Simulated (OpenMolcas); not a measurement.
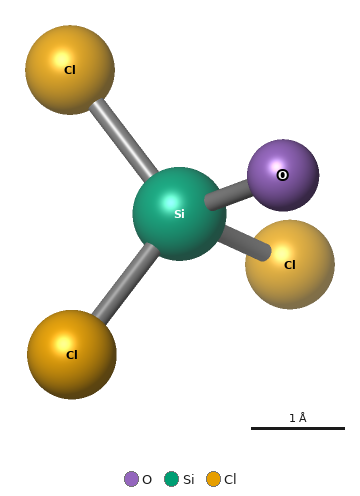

Fig. 1: The input geometry (ball-and-stick view, seen at a tilt). Bond lengths as drawn: Cl–Si 2.02 Å and O–Si 1.65 Å.

Single-point calculation, with input and output: SiCl₃O (charge +1) (part 1 of 2)

SiCl₃O, charge +1, computed with BHLYP/def2-SVP, RKS (OpenMolcas 26.06).

The geometry is that of the parent species in another charge or spin state. The geometry comes from this level: PBE0-D4/def2-TZVP.

**Input file**
```
&GATEWAY
BasLib=$CurrDir
Coord
5
angstrom
O        0.815000      -1.070800       1.039300
Si       0.038600      -0.018800       0.041000
Cl      -1.536500       0.855600       0.950500
Cl      -0.542800      -1.265500      -1.438700
Cl       1.275600       1.425900      -0.633600
Basis=def2-SVP
Group=NoSym
&SEWARD
GridInput
Grid=UltraFine
End of Grid
&SCF
Charge=1
KSDFT=HYB_GGA_XC_BHANDHLYP
Thresholds=1e-10 1e-07 1e-07 1e-05
PrOrbitals=1 1
```

Run as:
```bash
export MOLCAS_MEM=1860
pymolcas calc.inp > calc.log
```

**Log**
```
--- Start Module: gateway ---

                                              &GATEWAY

                       available to each process: 1.9 GB of memory, 1 thread

 Basis Set     1 Label: O.DEF2-SVP
 Basis set is read from library:.
 basistype.tbl is not found

 Basis Set     2 Label: SI.DEF2-SVP
 Basis set is read from library:.
 basistype.tbl is not found

 Basis Set     3 Label: CL.DEF2-SVP
 Basis set is read from library:.
 basistype.tbl is not found

++    Symmetry information:
      ---------------------

                    Character Table for C1

                             E
                    a        1  x, y, xy, Rz, z, xz, Ry, yz, Rx, I
--

++    Basis set information:
      ----------------------

      Basis set label: O.DEF2-SVP.........

      Electronic valence basis set:
      ------------------
      Associated Effective Charge   8.000000 au
      Associated Actual Charge      8.000000 au
      Nuclear Model: Point charge

      Shell  nPrim  nBasis  Cartesian Spherical Contaminant
         s       7       3        X
         p       4       2        X
         d       1       1                 X

      Basis set label: SI.DEF2-SVP.........

      Electronic valence basis set:
      ------------------
      Associated Effective Charge  14.000000 au
      Associated Actual Charge     14.000000 au
      Nuclear Model: Point charge

      Shell  nPrim  nBasis  Cartesian Spherical Contaminant
         s      10       4        X
         p       7       3        X
         d       1       1                 X

      Basis set label: CL.DEF2-SVP.........

      Electronic valence basis set:
      ------------------
      Associated Effective Charge  17.000000 au
      Associated Actual Charge     17.000000 au
      Nuclear Model: Point charge

      Shell  nPrim  nBasis  Cartesian Spherical Contaminant
         s      10       4        X
         p       7       3        X
         d       1       1                 X
--

++    Molecular structure info:
      -------------------------

                    ************************************************
                    **** Cartesian Coordinates / bohr, angstrom ****
                    ************************************************

     Center  Label                x              y              z                     x              y              z
        1      O1               1.540127      -2.023519       1.963992              0.815000      -1.070800       1.039300
        2      SI2              0.072943      -0.035527       0.077479              0.038600      -0.018800       0.041000
        3      CL3             -2.903564       1.616850       1.796185             -1.536500       0.855600       0.950500
        4      CL4             -1.025743      -2.391448      -2.718749             -0.542800      -1.265500      -1.438700
        5      CL5              2.410535       2.694560      -1.197330              1.275600       1.425900      -0.633600

                    ***************************************
                    *    InterNuclear Distances / bohr    *
                    ***************************************

               1 O1            2 SI2           3 CL3           4 CL4           5 CL5
    1 O1       0.000000
    2 SI2      3.108645        0.000000
    3 CL3      5.746898        3.813646        0.000000
    4 CL4      5.352301        3.817901        6.322760        0.000000
    5 CL5      5.745593        3.813509        6.193726        6.323781        0.000000

                    *******************************************
                    *    InterNuclear Distances / angstrom    *
                    *******************************************

               1 O1            2 SI2           3 CL3           4 CL4           5 CL5
    1 O1       0.000000
    2 SI2      1.645024        0.000000
    3 CL3      3.041127        2.018095        0.000000
    4 CL4      2.832316        2.020346        3.345860        0.000000
    5 CL5      3.040437        2.018022        3.277579        3.346401        0.000000
--

            Nuclear Potential Energy            433.99707229 au

--- Stop Module: gateway /rc=_RC_ALL_IS_WELL_ ---

--- Start Module: seward ---

                                              &SEWARD

                       available to each process: 1.9 GB of memory, 1 thread

               SEWARD will generate:
                  Multipole Moment integrals up to order  2
                  Kinetic Energy integrals
                  Nuclear Attraction integrals (point charge)
                  One-Electron Hamiltonian integrals
                  Velocity integrals
                  Orbital angular momentum around ( -0.1776   0.2269  -0.2724 )
                  Velocity quadrupole around ( -0.1776   0.2269  -0.2724 )
                  Two-Electron Repulsion integrals

                   Integrals are discarded if absolute value <: 1.00E-14
                   Integral cutoff threshold is set to       <: 1.00E-16

            Nuclear Potential Energy            433.99707229 au

      Basis set specifications :
      Symmetry species         a
      Basis functions           86

--- Stop Module: seward /rc=_RC_ALL_IS_WELL_ ---
--- Module seward spent 1 second ---

--- Start Module: scf ---

                                                &SCF

                       available to each process: 1.9 GB of memory, 1 thread

 ###############################################################################
 ###     Minimized-density-differences option turned off!                    ###
 ###############################################################################
++    Input section:
      --------------

      Header of the integral files:

      Cartesian coordinates in angstrom:
      -----------------------------------------------------
      No.  Label        X            Y            Z
      -----------------------------------------------------
       1   O1         0.81500000  -1.07080000   1.03930000
       2   SI2        0.03860000  -0.01880000   0.04100000
       3   CL3       -1.53650000   0.85560000   0.95050000
       4   CL4       -0.54280000  -1.26550000  -1.43870000
       5   CL5        1.27560000   1.42590000  -0.63360000
      -----------------------------------------------------
      Nuclear repulsion energy =  433.99707229
--

++    Orbital specifications:
      -----------------------

      Symmetry species               1
                                     a
      Frozen orbitals                0
      Aufbau                        36
      Start temperature = 0.500
      End temperature   = 0.010
      Temperature Factor= 0.460
      Deleted orbitals               0
      Total number of orbitals      86
      Number of basis functions     86
--

      Molecular charge                           1.000

      Numerical integration parameters
      --------------------------------
      Radial quadrature type:                         MHL
      Size of radial grid:                            99
      Lebedev angular grid:                           41
      Angular grid pruned with the crowding factor:  1.00E+10
                                 and fading factor:  1.00E+01
      Screening threshold for integral computation:   1.00E-11
      Radial quadrature accuracy:                     1.00E-25
      Maximum batch size:                             128
      AO values are stored on disk
      The same grid will be used for all iterations.

      DFT functional specifications
      -----------------------------
      Using Libxc version: 6.2.2
      Please cite the following reference:
      S. Lehtola, C. Steigemann, M. J.T. Oliveira, and M. A.L. Marques.,  SoftwareX 7, 1–5 (2018) doi:10.1016/j.softx.2017.11.002

      * BHandHLYP
        - Defined through Gaussian implementation. doi:

++    Optimization specifications:
      ----------------------------

      SCF Algorithm: Conventional
      D(i)-D(i-1) density differences are used
      Number of density matrices in core                 5
      Maximum number of NDDO SCF iterations            400
      Maximum number of HF SCF iterations              400
      Threshold for SCF energy change             1.00E-10
      Threshold for density matrix                1.00E-07
      Threshold for Fock matrix                   1.00E-07
      Threshold for linear dependence             1.00E-09
      Threshold at which DIIS is turned on        1.50E-01
      Maximum depth in the DIIS procedure                5
      Maximum depth in the BFGS Hessian update          30
      Threshold at which QNR/C2DIIS is turned on  7.50E-02
      Threshold for Norm(delta) (QNR/C2DIIS)      1.00E-05
      All orbitals punched on: SCFORB
--

      Input vectors read from INPORB
      Orbital file label: *Guess orbitals

++ Convergence information
                                   [...]      iterations: Energy and convergence statistics

Iter     Tot. [...]      One-elec.       Two-elec.     Energy      Max Dij or  Max Fij      DNorm      TNorm      AccCon     Time
         Energy          Energy          Energy        Change      Delta Norm                                                in Sec.

 The total and one-electron energies are shifted by a value of      1000. a.u.

   1  -740.748927514 -2310.833241563  1136.087241757   0.00E+00    1.53E-01*   7.00E-01*    1.40E+01   2.72E+02   None         1.
   2  -738.813546074 -2313.296720583  1140.486102217   1.94E+00*   9.18E-02*   8.90E-02*    8.37E+00   2.72E+02   EDIIS        0.
   3  -743.313368162 -2316.293473366  1138.983032912  -4.50E+00*   3.59E-01*   1.48E-01*    5.34E+00   2.72E+02   EDIIS        0.
   4  -742.875700601 -2315.425669398  1138.552896505   4.38E-01*   1.38E-01*   2.03E-01*    3.44E+00   2.73E+02   EDIIS        0.
   5  -743.877235198 -2315.889684027  1138.015376537  -1.00E+00*   1.30E-01*   8.43E-02*    1.75E+00   2.72E+02   EDIIS        0.
   6  -743.789826541 -2314.596841604  1136.809942770   8.74E-02*   1.01E-01*   5.25E-02*    1.40E+00   2.72E+02   EDIIS        0.
   7  -744.234135908 -2315.699537770  1137.468329569  -4.44E-01*   4.63E-01*   7.92E-02*    1.41E+00   2.72E+02   EDIIS        0.
   8  -744.233142423 -2315.732101489  1137.501886774   9.93E-04*   1.60E-01*   9.74E-02*    1.39E+00   2.72E+02   EDIIS        0.

       Fermi aufbau procedure completed!
      nOcc=   36
```

The OpenMolcas run behind this (5 atoms in its input) took 42 s (wall time) on one thread of Intel Xeon 6975P-C (Granite Rapids). The host was shared with other jobs.
